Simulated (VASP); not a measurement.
# Band structure of PtTe

PtTe (space group R3̄m, No. 166), a = 3.954 Å and c = 19.880 Å. The bands below were computed with PBEsol in VASP (7 × 7 × 7 k-points). Zero is the Fermi level.

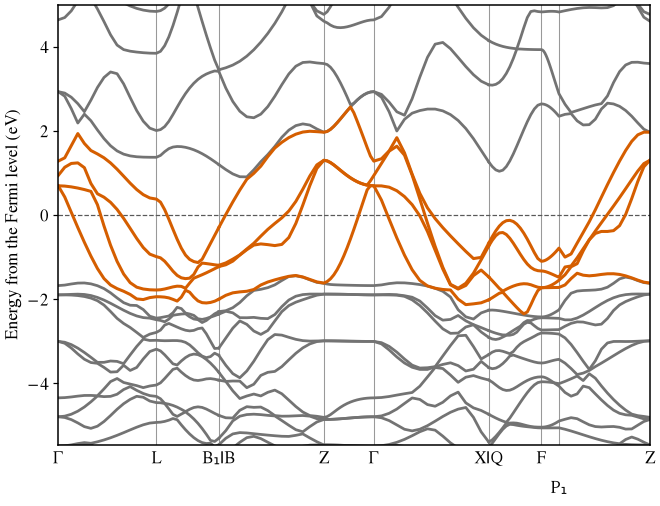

There is no gap: four bands pass through the Fermi level on the path. The lowest of them runs from −2.35 eV between F and Q (about 33 % of the way from F) to 0.70 eV between Γ and Z (about 7 % of the way from Γ). Another, higher up, runs from −1.81 eV between Q and F (about 27 % of the way from Q) to 1.30 eV at Z. No spin–orbit coupling is included, which for Pt and Te changes the bands noticeably.

Cost of the run (VASP, SCF and bands, PBEsol, TePt, 4 atoms, k-mesh 7×7×7, cutoff 400 eV): 39 s of wall time on 4 MPI ranks of Intel Xeon 6975P-C (Granite Rapids), shared host.
